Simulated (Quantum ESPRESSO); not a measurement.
# Angle-resolved view of the (100) face of fcc Cu (8-atom slab), part 4 of 4

How far below the vacuum do the levels of the (100) face of fcc Cu (8-atom slab) lie, and where along the normal do they sit?

From the literature, measured:
- Work function, clean Cu(100) surface: 4.65 eV (UPS (He I) secondary electron cut-off, normal emission; single crystal cleaned by Ar+ bombardment and annealing in UHV). “Self-assembly of the chiral donor-acceptor molecule DCzDCN on Cu(100)”, 2023, arxiv:2310.19534.
- Work function, bare Cu(100) surface: 4.73 eV (clean single crystal surface, literature value; cited literature value, quoted in passing; measurement method and temperature not given). Quoted in “Contrasting Mechanisms for Photodissociation of Methyl Halides Adsorbed on Thin Films of C6H6 and C6F6”, 2021, arxiv:2101.10381.

Quantum ESPRESSO 7.5; DFT, PBEsol, plane waves, ultrasoft GBRV pseudopotentials, scalar-relativistic.

So far, work function, upper face (eV): step 4 (planar potential and vacuum level) 4.65.

## 5. Projected DOS and spectra (continued)

Table of broadened DOS, unweighted empty DOS by E, zero at the Fermi level; read off at these points:

```csv
E (eV),"broadened DOS, unweighted empty DOS (states/eV/cell)"
-0.750,0.00501
-0.500,0.0664
-0.250,0.398
0.000,1.15
0.250,1.90
0.500,2.27
0.750,2.40
0.826,2.41
1.000,2.36
1.250,2.31
1.500,2.29
1.750,2.09
2.000,1.96
2.250,2.04
2.500,2.06
2.750,1.85
3.000,1.65
3.250,1.86
3.500,2.30
```

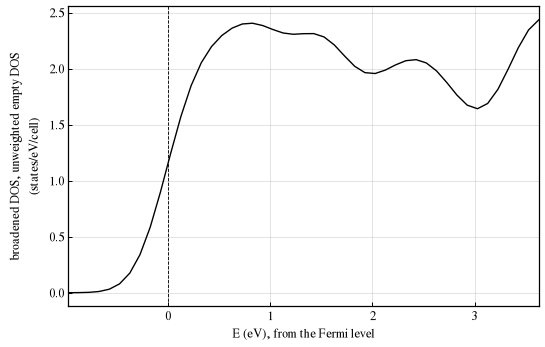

Broadened DOS, unweighted empty DOS against E.

The spectra weight each projected shell by its atomic cross section (Dirac–Hartree–Slater) and angular factor, for unpolarised light with the analyser at 54.7° from the beam. Broadening, on top of any smearing of the DOS itself: a Gaussian of 0.6 eV and a Lorentzian of 0.1 eV plus 0.08 times the binding energy (full widths), Fermi edge at 20 K. Each atom is damped by exp[−depth/(λ cos θ)], θ = 60° from the normal, λ from the universal curve. Curves are cut 10 eV under the photon energy, above any shell that the free atom's threshold puts out of reach, or at the lower edge of the window: 11.2 eV at 21.2 eV, 11.3 eV at 40.8 eV, 11.3 eV at 1486.7 eV, 11.3 eV at 5950 eV and 11.3 eV at 8047.8 eV. Dipole terms alone, which is rough above 3 keV; no background, satellites or final-state effects.

Share of each shell in the spectrum's area (%), by photon energy:

```csv
shell,21.2 eV,40.8 eV,1486.7 eV,5950 eV,8047.8 eV
Cu 4s,0.2,0.2,1.9,17.7,27.3
Cu 4p,0.8,0.1,0.8,2.9,3.5
Cu 3d,99.0,99.7,97.3,79.4,69.2
```

At the Fermi level the DOS is 2.27 states/eV a cell, and on the broadened curves Cu 3d holds 45 % of the total there.

## 6. Bands by layer

The bands are solved at chosen points on the fixed potential, and their plane-wave coefficients give each state's share by layer.

Contents of bands.in:

```
&control
  calculation = 'bands'
  prefix = 'pes'
  outdir = './tmp'
  pseudo_dir = './pp'
  verbosity = 'high'
/
&system
  ibrav = 0
  nat = 8
  ntyp = 1
  ecutwfc = 40.0
  ecutrho = 200.0
  occupations = 'smearing'
  nbnd = 84
  smearing = 'fd'
  degauss = 0.00367
/
&electrons
  conv_thr = 4.8e-08
  mixing_beta = 0.3
  electron_maxstep = 120
  mixing_mode = 'local-TF'
  diago_full_acc = .true.
/
ATOMIC_SPECIES
Cu 63.5460 cu_pbesol_v1.2.uspp.F.UPF
CELL_PARAMETERS angstrom
 2.556191030 0.000000000 0.000000000
 0.000000000 2.556191030 0.000000000
 0.000000000 0.000000000 26.652499020
ATOMIC_POSITIONS crystal
Cu 0.000000000 0.000000000 0.728956730
Cu 0.500000000 0.500000000 0.665337810
Cu 0.000000000 0.000000000 0.599375580
Cu 0.500000000 0.500000000 0.533908640
Cu 0.000000000 0.000000000 0.466091360
Cu 0.500000000 0.500000000 0.400624420
Cu 0.000000000 0.000000000 0.334662190
Cu 0.500000000 0.500000000 0.271043270
K_POINTS crystal
48
 0.50000000 0.50000000 0.00000000 1
 0.47500000 0.47500000 0.00000000 1
 0.45000000 0.45000000 0.00000000 1
 0.42500000 0.42500000 0.00000000 1
 0.40000000 0.40000000 0.00000000 1
 0.37500000 0.37500000 0.00000000 1
 ! [... 40 more points ...]
 0.50000000 0.42857143 0.00000000 1
 0.50000000 0.46428571 0.00000000 1
```

The run is started by

```bash
$ OMP_NUM_THREADS=1 mpirun -n 4 pw.x -nk 4 -in bands.in > bands.out
```

Output:

```text
[banner, memory and clock lines left out]
Program PWSCF v.7.5 starts

          URL

     Atomic positions and unit cell read from directory:
     ./tmp/pes.save/

     Message from routine setup:
     using ibrav=0 with symmetry is DISCOURAGED, use correct ibrav instead

     G-vector sticks info

     bravais-lattice index     =            0
     lattice parameter (alat)  =       4.8305  a.u.
     unit-cell volume          =    1175.2253 (a.u.)^3
     number of atoms/cell      =            8
     number of atomic types    =            1
     number of electrons       =       152.00
     number of Kohn-Sham states=           84
     kinetic-energy cutoff     =      40.0000  Ry
     charge density cutoff     =     200.0000  Ry
     Exchange-correlation= SLA  PW   PSX  PSC
                           (   1   4  10   8   0   0   0)

     celldm(1)=   4.830501  celldm(2)=   0.000000  celldm(3)=   0.000000
     celldm(4)=   0.000000  celldm(5)=   0.000000  celldm(6)=   0.000000

     crystal axes: (cart. coord. in units of alat)
               a(1) = (   1.000000   0.000000   0.000000 )
               a(2) = (   0.000000   1.000000   0.000000 )
               a(3) = (   0.000000   0.000000  10.426646 )

     reciprocal axes: (cart. coord. in units 2 pi/alat)
               b(1) = (  1.000000  0.000000  0.000000 )
               b(2) = (  0.000000  1.000000  0.000000 )
               b(3) = (  0.000000  0.000000  0.095908 )

     PseudoPot. # 1 for Cu read from file:
     ./pp/cu_pbesol_v1.2.uspp.F.UPF
     Pseudo is Ultrasoft + core correction, Zval = 19.0
     Generated by new atomic code, or converted to UPF format
     Using radial grid of  867 points,  6 beta functions with:
                l(1) =   0
                l(2) =   0
                l(3) =   1
                l(4) =   1
                l(5) =   2
                l(6) =   2
     Q(r) pseudized with  8 coefficients,  rinner =    1.150   1.150   1.150
                                                       1.150   1.150

     atomic species   valence    mass     pseudopotential
     Cu               19.00    63.54600     Cu( 1.00)

     16 Sym. Ops., with inversion, found ( 8 have fractional translation)

                                    s                        frac. trans.

      isym =  1     identity

 cryst.   s( 1) = (     1          0          0      )
                  (     0          1          0      )
                  (     0          0          1      )

 cart.    s( 1) = (  1.0000000  0.0000000  0.0000000 )
                  (  0.0000000  1.0000000  0.0000000 )
                  (  0.0000000  0.0000000  1.0000000 )

      isym =  2     180 deg rotation - cart. axis [0,0,1]

 cryst.   s( 2) = (    -1          0          0      )
                  (     0         -1          0      )
                  (     0          0          1      )

 cart.    s( 2) = ( -1.0000000  0.0000000  0.0000000 )
                  (  0.0000000 -1.0000000  0.0000000 )
                  (  0.0000000  0.0000000  1.0000000 )

      isym =  3     180 deg rotation - cart. axis [0,1,0]

 cryst.   s( 3) = (    -1          0          0      )    f =( -0.5000000 )
                  (     0          1          0      )       (  0.5000000 )
                  (     0          0         -1      )       (  0.0000000 )

 cart.    s( 3) = ( -1.0000000  0.0000000  0.0000000 )    f =( -0.5000000 )
                  (  0.0000000  1.0000000  0.0000000 )       (  0.5000000 )
                  (  0.0000000  0.0000000 -1.0000000 )       (  0.0000000 )

      isym =  4     180 deg rotation - cart. axis [1,0,0]

 cryst.   s( 4) = (     1          0          0      )    f =(  0.5000000 )
                  (     0         -1          0      )       ( -0.5000000 )
                  (     0          0         -1      )       (  0.0000000 )

 cart.    s( 4) = (  1.0000000  0.0000000  0.0000000 )    f =(  0.5000000 )
                  (  0.0000000 -1.0000000  0.0000000 )       ( -0.5000000 )
                  (  0.0000000  0.0000000 -1.0000000 )       (  0.0000000 )

      isym =  5     180 deg rotation - cart. axis [1,1,0]

 cryst.   s( 5) = (     0          1          0      )    f =(  0.5000000 )
                  (     1          0          0      )       (  0.5000000 )
                  (     0          0         -1      )       (  0.0000000 )

 cart.    s( 5) = (  0.0000000  1.0000000  0.0000000 )    f =(  0.5000000 )
[...]
isym =  6     180 deg rotation - cart. axis [1,-1,0]

 cryst.   s( 6) = (     0         -1          0      )    f =( -0.5000000 )
[...]
cart.    s( 6) = (  0.0000000 -1.0000000  0.0000000 )    f =( -0.5000000 )
[...]
isym =  7      90 deg rotation - cart. axis [0,0,-1]

 cryst.   s( 7) = (     0         -1          0      )
                  (     1          0          0      )
                  (     0          0          1      )

 cart.    s( 7) = (  0.0000000  1.0000000  0.0000000 )
[...]
isym =  8      90 deg rotation - cart. axis [0,0,1]

 cryst.   s( 8) = (     0          1          0      )
[...]
cart.    s( 8) = (  0.0000000 -1.0000000  0.0000000 )
[...]
isym =  9     inversion

 cryst.   s( 9) = (    -1          0          0      )    f =( -0.5000000 )
[...]
k(   45) = (   0.5000000   0.3571429   0.0000000), wk =   0.0416667
        k(   46) = (   0.5000000   0.3928571   0.0000000), wk =   0.0416667
        k(   47) = (   0.5000000   0.4285714   0.0000000), wk =   0.0416667
        k(   48) = (   0.5000000   0.4642857   0.0000000), wk =   0.0416667

     Dense  grid:    56167 G-vectors     FFT dimensions: (  24,  24, 240)

     Smooth grid:    40247 G-vectors     FFT dimensions: (  20,  20, 216)

     Dynamical RAM for                 wfc:       6.44 MB

     Dynamical RAM for     wfc (w. buffer):       6.44 MB

     Dynamical RAM for           str. fact:       0.86 MB

     Dynamical RAM for           local pot:       0.00 MB

     Dynamical RAM for          nlocal pot:      11.03 MB

     Dynamical RAM for                qrad:       1.14 MB

     Dynamical RAM for          rho,v,vnew:       5.74 MB

     Dynamical RAM for           G-vectors:       3.52 MB

     Dynamical RAM for          h,s,v(r/c):       1.29 MB

     Dynamical RAM for          <psi|beta>:       0.18 MB

     Dynamical RAM for                 psi:      12.87 MB

     Dynamical RAM for                hpsi:      12.87 MB

     Dynamical RAM for                spsi:      12.87 MB

     Dynamical RAM for      wfcinit/wfcrot:      13.03 MB

     Dynamical RAM for           addusdens:      42.21 MB

     The potential is recalculated from file :
     ./tmp/pes.save/charge-density

     negative rho (up, down):  7.262E-05 0.000E+00
     Starting wfcs are  104 randomized atomic wfcs

     Band Structure Calculation
     Davidson diagonalization with overlap

     Computing kpt #:     1  of    12 on this pool

     Computing kpt #:     2  of    12 on this pool

     Computing kpt #:     3  of    12 on this pool

     Computing kpt #:     4  of    12 on this pool

     Computing kpt #:     5  of    12 on this pool

     Computing kpt #:     6  of    12 on this pool

     Computing kpt #:     7  of    12 on this pool

     Computing kpt #:     8  of    12 on this pool

     Computing kpt #:     9  of    12 on this pool

     Computing kpt #:    10  of    12 on this pool

     Computing kpt #:    11  of    12 on this pool

     Computing kpt #:    12  of    12 on this pool

     ethr =  3.16E-11,  avg # of iterations = 37.7

     End of band structure calculation

          k = 0.5000 0.5000 0.0000 (  5060 PWs)   bands (ev):

  -105.7771-105.7771-105.7403-105.7403-105.7114-105.7114-105.2792-105.2792
   -63.3609 -63.3609 -63.3606 -63.3606 -63.3203 -63.3203 -63.3200 -63.3200
   -63.3119 -63.3119 -63.2879 -63.2879 -63.2831 -63.2831 -63.2604 -63.2604
   -63.2561 -63.2561 -62.8749 -62.8749 -62.8749 -62.8749 -62.8091 -62.8091
     1.5546   1.5546   1.7515   1.7515   2.0401   2.0401   2.1100   2.1100
     2.1664   2.1664   2.4696   2.4696   2.6004   2.6004   2.8372   2.8372
     3.3871   3.3871   3.9701   3.9701   4.4081   4.4081   4.5880   4.5880
     4.6383   4.6383   4.8351   4.8351   4.9568   4.9568   4.9929   4.9929
     5.0049   5.0049   5.0378   5.0378   5.0645   5.0645   5.4416   5.4416
     8.1247   8.1247   9.0446   9.0446  10.3808  10.3808  11.8632  11.8632
    13.6261  13.6261  13.6856  13.6856

          k = 0.4750 0.4750 0.0000 (  5062 PWs)   bands (ev):

  -105.7772-105.7772-105.7403-105.7403-105.7115-105.7114-105.2793-105.2793
   -63.3606 -63.3606 -63.3603 -63.3603 -63.3221 -63.3211 -63.3196 -63.3182
[...]
13.1454  13.6665  13.6962  13.9182

          k = 0.4500 0.4500 0.0000 (  5058 PWs)   bands (ev):

  -105.7774-105.7774-105.7405-105.7405-105.7118-105.7115-105.2794-105.2794
[...]
12.2848  13.7101  13.7794  13.7868

          k = 0.4250 0.4250 0.0000 (  5057 PWs)   bands (ev):

  -105.7776-105.7776-105.7408-105.7408-105.7122-105.7117-105.2797-105.2797
[...]
12.2654  12.8485  13.7833  13.9711

          k = 0.4000 0.4000 0.0000 (  5041 PWs)   bands (ev):

  -105.7780-105.7780-105.7412-105.7412-105.7127-105.7119-105.2801-105.2801
[...]
11.9623  12.5643  13.5354  13.8562

          k = 0.3750 0.3750 0.0000 (  5043 PWs)   bands (ev):

  -105.7785-105.7785-105.7417-105.7417-105.7134-105.7121-105.2806-105.2806
[...]
11.5720  12.7478  12.9338  13.9293

          k = 0.3500 0.3500 0.0000 (  5033 PWs)   bands (ev):

  -105.7791-105.7791-105.7422-105.7422-105.7143-105.7123-105.2812-105.2812
[...]
11.9808  12.0374  13.3666  13.6026

          k = 0.3250 0.3250 0.0000 (  5029 PWs)   bands (ev):

  -105.7798-105.7798-105.7429-105.7429-105.7152-105.7126-105.2818-105.2818
[...]
11.4718  12.5567  12.9146  13.8560

          k = 0.3000 0.3000 0.0000 (  5011 PWs)   bands (ev):

  -105.7805-105.7805-105.7436-105.7436-105.7161-105.7129-105.2825-105.2825
[...]
12.0688  12.2385  13.1239  13.6302

          k = 0.2750 0.2750 0.0000 (  5023 PWs)   bands (ev):

  -105.7813-105.7813-105.7443-105.7443-105.7171-105.7132-105.2832-105.2832
[...]
12.0897  12.7037  12.9507  13.7341

[...]
10.1784  10.1784  11.4024  11.4024

          k = 0.5000 0.1786 0.0000 (  5028 PWs)   bands (ev):

  -105.7805-105.7805-105.7436-105.7436-105.7148-105.7148-105.2826-105.2826
[...]
10.3466  10.3466  11.5703  11.5703

          k = 0.5000 0.2143 0.0000 (  5032 PWs)   bands (ev):

  -105.7800-105.7800-105.7431-105.7431-105.7143-105.7143-105.2821-105.2821
[...]
10.5525  10.5525  11.7915  11.7915

          k = 0.5000 0.2500 0.0000 (  5060 PWs)   bands (ev):

  -105.7795-105.7795-105.7426-105.7426-105.7138-105.7138-105.2816-105.2816
[...]
10.8003  10.8003  12.0724  12.0724

          k = 0.5000 0.2857 0.0000 (  5052 PWs)   bands (ev):

  -105.7790-105.7790-105.7421-105.7421-105.7132-105.7132-105.2811-105.2811
[...]
11.0972  11.0972  12.4178  12.4178

          k = 0.5000 0.3214 0.0000 (  5048 PWs)   bands (ev):

  -105.7785-105.7785-105.7416-105.7416-105.7127-105.7127-105.2806-105.2806
[...]
1.7168   1.7168   1.9107   1.9107   2.1866   2.1866   2.2326   2.2326
     2.3991   2.3991   2.4176   2.4176   2.7152   2.7152   2.9192   2.9192
     3.3200   3.3200   3.6535   3.6535   4.0142   4.0142   4.2407   4.2407
     4.3952   4.3952   4.5347   4.5347   4.5940   4.5940   4.7635   4.7635
     4.8653   4.8653   4.9197   4.9197   4.9670   4.9670   5.1423   5.1423
[... further rows ...]
```

It took 61 s on 4 MPI ranks of Intel Xeon Platinum 8488C (Sapphire Rapids), shared host.

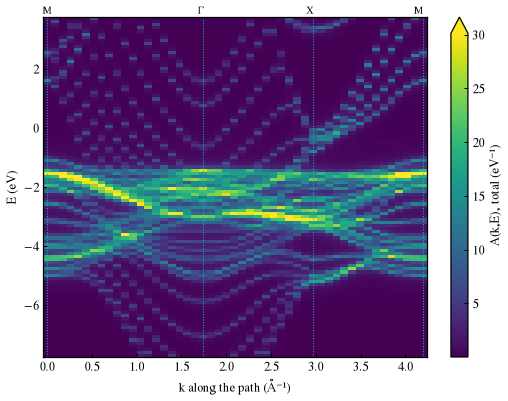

A(k,E), total over k along the path and E. Zero: Fermi level.

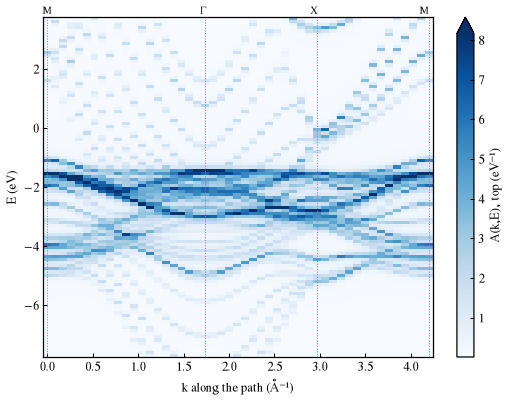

A(k,E), top over k along the path and E. Zero: Fermi level.

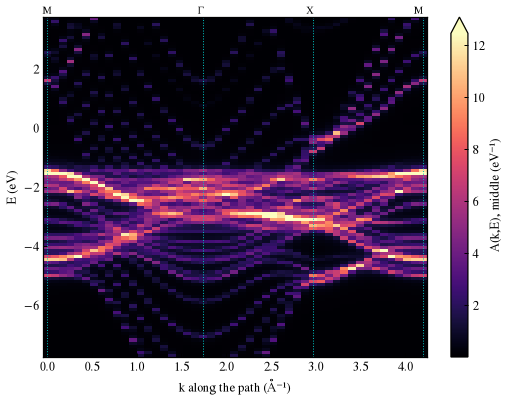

A(k,E), middle over k along the path and E. Zero: Fermi level.

Peaks of A(k,E) at the labelled points: for each region the eleven nearest the zero at most, each over 6 % of that point's highest, and the highest may be left out; weight and spread sum the levels within three half widths or 0.3 eV, so near peaks share levels. Peaks of the spectral function, the first 40 of 99 rows:

```csv
point,weight on,E (eV),A (1/eV),weight near the peak,rms spread of levels (eV)
M,total,-3.94,15.1,6,0.152
M,total,-3.7,13.63,4,0.118
M,total,-3.14,13.25,2,0
M,total,-2.56,13.43,2,0
M,total,-2.12,15.12,6,0.099
M,total,-1.92,22.82,8,0.152
M,total,-1.68,19.63,16,0.173
M,total,-1.52,47.26,12,0.074
M,total,-1.08,13.59,2,0
M,total,1.6,12.74,2,0
M,total,2.52,12.73,2,0
M,top,-3.92,5.886,1.906,0.139
M,top,-3.7,3.464,1.333,0.114
M,top,-3.14,3.074,0.461,0
M,top,-2.56,3.748,0.563,0
M,top,-2.12,2.207,1.464,0.078
M,top,-1.92,6.839,2.001,0.132
M,top,-1.68,5.41,3.973,0.167
M,top,-1.54,12.93,2.745,0.061
M,top,-1.08,6.474,1,0
M,top,1.6,1.973,0.308,0
M,top,2.52,4.144,0.652,0
M,middle,-4.42,11.95,2.9,0.047
M,middle,-4.06,5.573,0.971,0.053
M,middle,-3.7,5.817,1.089,0.092
M,middle,-3.14,4.642,0.7,0
M,middle,-2.56,4.447,0.655,0
M,middle,-2.12,8.087,2.285,0.105
M,middle,-1.9,6.792,3.055,0.168
M,middle,-1.68,6.89,5.923,0.17
M,middle,-1.48,20.77,4.794,0.08
M,middle,1.6,6.798,1.07,0
M,middle,2.52,2.573,0.401,0
Γ,total,-3.48,7.463,2,0.135
Γ,total,-3.2,9.667,8,0.168
Γ,total,-2.96,26.2,9,0.155
Γ,total,-2.7,15.7,9,0.218
Γ,total,-2.44,20.81,10,0.187
Γ,total,-2.06,28.2,11,0.15
Γ,total,-1.74,22.27,10,0.169
```

States with weight above 0.08 nearest the zero at M of the zone, within the window kept, -8.0 to 3.9 eV (levels that the program groups as degenerate share a row):

```csv
E (eV),"weight, total","weight, top","weight, middle"
-1.94,2.00,0.68,0.53
-1.89,2.00,0.55,0.60
-1.69,2.00,0.54,0.77
-1.57,2.00,0.74,0.34
-1.54,2.00,1.00,0.00
-1.52,2.00,0.46,0.80
-1.49,2.00,0.00,0.89
-1.46,2.00,0.00,2.00
-1.09,2.00,1.00,0.00
1.60,2.00,0.31,1.07
```

States with weight above 0.08 nearest the zero at Γ of the zone, within the window kept, -8.0 to 3.9 eV (levels that the program groups as degenerate share a row):

```csv
E (eV),"weight, total","weight, top","weight, middle"
-1.85,1.00,0.31,0.28
-1.78,1.00,0.09,0.48
-1.74,2.00,0.48,0.92
-1.66,1.00,0.04,0.76
-1.50,2.00,0.84,0.20
-1.45,2.00,0.97,0.03
-1.42,2.00,0.56,0.67
-0.63,1.00,0.29,0.40
0.78,1.00,0.41,0.08
1.58,1.00,0.29,0.32
```

States with weight above 0.08 nearest the zero at X of the zone, within the window kept, -8.0 to 3.9 eV (levels that the program groups as degenerate share a row):

```csv
E (eV),"weight, total","weight, top","weight, middle"
-2.34,2.00,0.55,0.80
-2.03,2.00,0.26,1.00
-1.78,2.00,0.40,1.00
-1.73,2.00,0.49,0.72
-1.59,2.00,0.69,0.45
-1.50,2.00,0.80,0.28
-0.79,2.00,0.29,1.05
-0.44,2.00,0.30,1.19
-0.31,2.00,0.54,0.51
-0.11,2.00,1.00,0.00
```

## 7. Results

```json
{"work function": "4.65 eV", "Cu 3d centre of the filled part above −10 eV, from the plotted curve, middle": "-2.81 eV", "Cu 3d centre of the filled part above −10 eV, from the plotted curve, layer 1": "-2.39 eV", "Cu 3d centre of the filled part above −10 eV, from the plotted curve, layer 3": "-2.85 eV"}
```

The Fermi level of the (100) face of fcc Cu (8-atom slab) lies 4.65 eV below the vacuum. Only the strongest levels a point were stored, too few to count surface states. At 21.2 eV the valence spectrum has its highest listed peak within 10.8 eV at 1.9 eV (Cu 3d). At 1486.7 eV the valence spectrum has its highest listed peak within 10.9 eV at 1.9 eV (Cu 3d). The shell named is the one with most of the intensity, cross sections included, not always the one with most states there. In the main run, from 1486.7 eV towards hard X-rays the Cu 4s share grows by 25 points, as its cross section falls more slowly with photon energy than those of the shells it gains on. Against experiment, the work function is 4.65 eV here and 4.65 eV measured (“Self-assembly of the chiral donor-acceptor molecule DCzDCN on Cu(100)”, 2023, arxiv:2310.19534), alike to 0.05 eV. Papers on this face give 4.65 to 4.73 eV, so a single measurement carries that much doubt. Small or evenly spaced maxima in the DOS and spectra can be ripples of the k-mesh or the slab's few quantum-well levels. The slab's own atoms span 12.2 Å, so bulk bands appear as a few quantum-well levels, and states of the two faces can mix.

[Logs are printed without paths, hosts, clocks, repeated set-up lines and the standing remarks that a program may print on its own settings, such as how far it seeks lower states.]

[Hosts, paths, dates, database ids (printed as entryN), source tags and the programs' standing remarks are cut or masked in the printed files.]

[Maps of the electrostatic potential energy from the unnamed code leave out the sawtooth potential of an applied field or a dipole correction, so their vacuum need not be flat; work functions include it.]
